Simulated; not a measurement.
# How the atoms sit in Be₂C

Be₂C in the cubic space group Fm3̄m; a = 4.268 Å. This is the relaxed structure, by LDA.

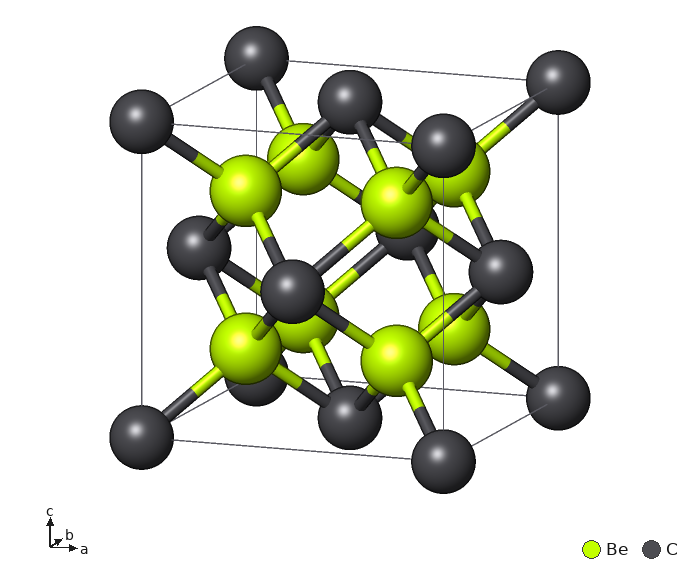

The frame is the conventional cell.

Each Be has four C neighbours, 1.85 Å away, at the corners of a regular tetrahedron. The BeC₄ tetrahedra share edges and corners with one another. Each C is bound to eight Be. Taken together, the bonds run through the whole crystal in three dimensions.

The conventional cell holds 4 formula units in 77.8 Å³, which makes a density of 2.57 g/cm³. The run says nothing on whether this crystal structure is the stable one.

Measured cost: 8.7 s on 8 threads of Arm Neoverse V2, shared host (cell relaxation, LDA, Be2C, 3 atoms, k-mesh 11×11×11, cutoff 420 eV).
